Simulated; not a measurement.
**Geometry relaxation, with input and output: CuF2 (charge +1)**

System: CuF2, charge +1, multiplicity 3.
Method: UKS PBE-D4/def2-TZVP.

The geometry: PBE-D4/def2-TZVP start. Figures and captions count atoms from 1; the log counts them from 0 in places.

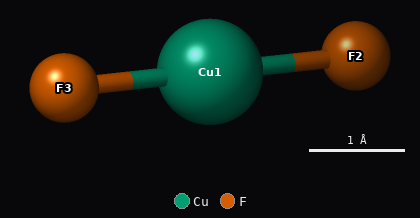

*The starting structure (ball-and-stick view, seen at a tilt; atoms are numbered from 1 in the order of the input). Sticks mark near contacts.*

Bond lengths as drawn: Cu–F 1.74 Å.

Input:
```yaml
crystal:
  periodic: [false, false, false]
  atoms:
    - {symbol: Cu, position_ang: [0.000108, 0.000063, 0.000001]}
    - {symbol: F, position_ang: [-0.016892, -0.020850, 1.737478]}
    - {symbol: F, position_ang: [0.016784, 0.020787, -1.737480]}
basis:
  gaussian: {orbitals: def2-TZVP}
total_charge: 1
magnetization: {spin_polarized: true, initial_magnetization: 2}
hamiltonian: {xc: pbe, dispersion: d4}
scf: {omitted_lower_state_checks: [starts]}
output: {orbitals: {seedname: orbitals}}
relax: {f_tol: 0.02, max_steps: 100}
```

Machine: 4 threads of Arm Neoverse V1, 95 GiB of memory available, shared host.

Command:
```bash
dft run in.yaml --threads 4 --pin off --events-out ev --progress --plain --max-ram 3916MiB
```

The program's output:
```
Functional definition: PBE
  name "PBE"
  cite "Perdew, Burke & Ernzerhof, Phys. Rev. Lett. 77, 3865 (1996) doi:10.1103/PhysRevLett.77.3865"
  parent pbe
  parameter kappa = 0.804
  parameter beta = 0.06672455060314922
  exchange = pbe_x(kappa = kappa, mu = beta*pi^2/3)
  correlation = pbe_c(beta = beta)
these checks for a lower state are left out or cut short: starts
765 factors; their error is unknown
mean field evaluation 1: about -50043.3846 eV, gradient 7.4e1 eV
mean field evaluation 2: about -49961.2637 eV, gradient 2.3e2 eV
mean field evaluation 4: about -50050.7133 eV, gradient 3.4e1 eV
mean field evaluation 8: about -50053.3181 eV, gradient 7.9e0 eV
mean field evaluation 16: about -50053.5335 eV, gradient 7.3e-4 eV
mean field -50053.53346314 eV, -1839.4334272669 hartree, gradient 2.1e-8 eV, S^2 2.004820; 0 other end points of the search recorded, 0 dependent functions left out
the calculation of the forces begins
reference -50053.53352052 eV, -1839.4334293757 hartree; 24, 22 occupied and 83, 85 virtual orbitals, 765 factors
relax step   1: F+E_penalty+E_count = -50053.55779655 eV  Δ(F+E_penalty+E_count) = +0.000e0 eV  max|allowed force component| = 3.358e-1 eV/Å  Δτ_max = 0.0000 Å  (103 SCF iters, accepted)
these checks for a lower state are left out or cut short: starts, cluster_reference, orbital_swaps, neighbouring_geometries, increment
765 factors; their error is unknown
mean field evaluation 32: about -50053.5682 eV, gradient 4.7e-4 eV
mean field -50053.53688014 eV, -1839.4335528394 hartree, gradient 8.9e-6 eV, S^2 2.004811; 0 other end points of the search recorded, 0 dependent functions left out
the calculation of the forces begins
reference -50053.53693757 eV, -1839.4335549500 hartree; 24, 22 occupied and 83, 85 virtual orbitals, 765 factors
relax step   2: F+E_penalty+E_count = -50053.56125206 eV  Δ(F+E_penalty+E_count) = -3.456e-3 eV  max|allowed force component| = 2.235e-1 eV/Å  Δτ_max = 0.0062 Å  (51 SCF iters, accepted)
these checks for a lower state are left out or cut short: starts, cluster_reference, orbital_swaps, neighbouring_geometries, increment
765 factors; their error is unknown
mean field -50053.53941589 eV, -1839.4336460263 hartree, gradient 2.1e-6 eV, S^2 2.004793; 0 other end points of the search recorded, 0 dependent functions left out
the calculation of the forces begins
reference -50053.53947343 eV, -1839.4336481411 hartree; 24, 22 occupied and 83, 85 virtual orbitals, 765 factors
relax step   3: F+E_penalty+E_count = -50053.56386447 eV  Δ(F+E_penalty+E_count) = -2.612e-3 eV  max|allowed force component| = 1.152e-2 eV/Å  Δτ_max = 0.0121 Å  (54 SCF iters, accepted)
these checks for a lower state are left out or cut short: starts
765 factors; their error is unknown
mean field evaluation 64: about -50053.5394 eV, gradient 2.1e-6 eV
```

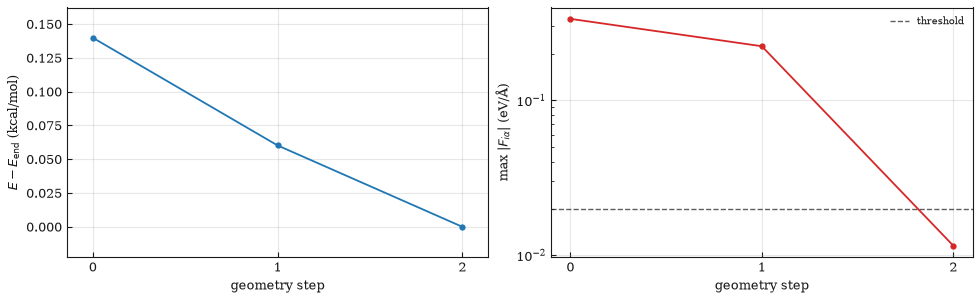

*Progress of the relaxation, step by step (the first geometry is step 0 here and step 1 in the log).*

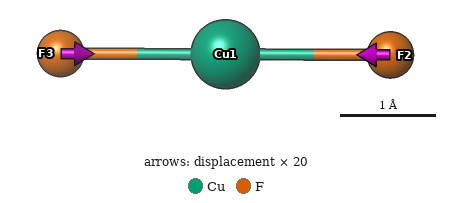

*The starting structure with the displacements as pink arrows, magnified 20 times (ball-and-stick view, seen on its broad side). The two geometries are laid on each other by the best rigid fit.*

The largest moves after the best rigid fit, 0.018 Å, are those of F2 and F3. Cu stays in place. Among the contacts that change: Cu1–F2 1.738 → 1.719 Å. After 2 geometry steps the energy has fallen by 0.14 kcal/mol. The largest force component goes from 0.34 to 0.012 eV/Å. (Atoms are counted from 1 in the order of the input.)

```
mean field -50053.53941589 eV, -1839.4336460263 hartree, gradient 2.1e-6 eV, S^2 2.004793; 0 other end points of the search recorded, 0 dependent functions left out
the calculation of the forces begins
reference -50053.53947343 eV, -1839.4336481411 hartree; 24, 22 occupied and 83, 85 virtual orbitals, 765 factors
Total energy: -50053.56392201 eV, -1839.4345466098 hartree
Atom 0 at     0.000072     0.000042     0.000000 Å, force    -0.000081    -0.000047    -0.000001 eV/Å
Atom 1 at    -0.016697    -0.020620     1.719174 Å, force    -0.000071    -0.000114     0.011518 eV/Å
Atom 2 at     0.016624     0.020578    -1.719175 Å, force     0.000152     0.000162    -0.011517 eV/Å
Dipole moment:     0.000064     0.000037     0.000001 e Å
Checks for a lower state left out: starts
```

Trajectory as extended XYZ (Å, eV, eV/Å), 3 frames, from step=1 to step=3:
```
3
Properties=species:S:1:pos:R:3:forces:R:3 step=1 energy=-50053.55780
Cu    0.0001    0.0001    0.0000   -0.0002  -0.0001   0.0000
F    -0.0169   -0.0209    1.7375    0.0033   0.0041  -0.3358
F     0.0168    0.0208   -1.7375   -0.0032  -0.0040   0.3358
3
Properties=species:S:1:pos:R:3:forces:R:3 step=2 energy=-50053.56125
Cu    0.0001    0.0001    0.0000   -0.0001  -0.0001   0.0000
F    -0.0168   -0.0208    1.7313    0.0022   0.0027  -0.2235
F     0.0167    0.0207   -1.7313   -0.0021  -0.0026   0.2235
3
Properties=species:S:1:pos:R:3:forces:R:3 step=3 energy=-50053.56386
Cu    0.0001    0.0000    0.0000   -0.0001   0.0000   0.0000
F    -0.0167   -0.0206    1.7192   -0.0001  -0.0001   0.0115
F     0.0166    0.0206   -1.7192    0.0002   0.0002  -0.0115
```

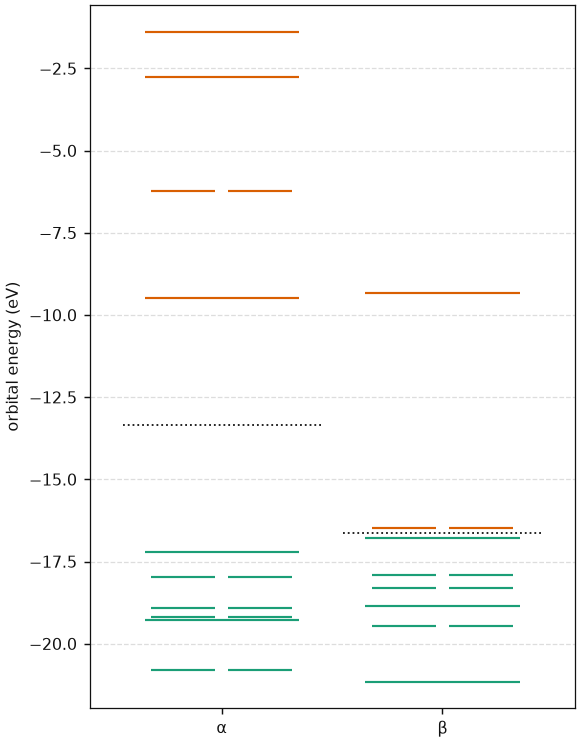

*Orbital energies near the frontier for α and β spins; the dotted line parts filled from empty levels, and levels within 0.02 eV of each other stand side by side.*

α: highest filled −17.21 eV, lowest empty −9.49 eV, 7.72 eV apart; β: highest filled −16.78 eV, lowest empty −16.48 eV, 0.30 eV apart.

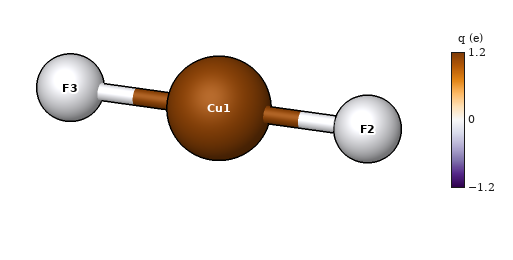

*Mulliken charges, as the colour of each atom (ball-and-stick view, seen at a tilt; atoms are numbered from 1 in the order of the input; Mulliken charges depend strongly on the basis).*

By element: Cu +1.11 and F −0.06 e.

Key numbers:

| quantity | value |
| --- | --- |
| outcome | converged |
| total energy | −50053.5639 eV |
| mean-field energy | −50053.5395 eV |
| dispersion energy | −0.0244 eV |
| ⟨S²⟩ | 2.005 |
| SCF solution under orbital rotations | stable |
| HOMO (either spin) | −16.78 eV |
| LUMO (either spin) | −16.48 eV |
| largest force (length of the vector) at the end | 0.012 eV/Å |
| wall time | 15 s (CPU time 55 s) |
| peak memory | 0.23 GiB |
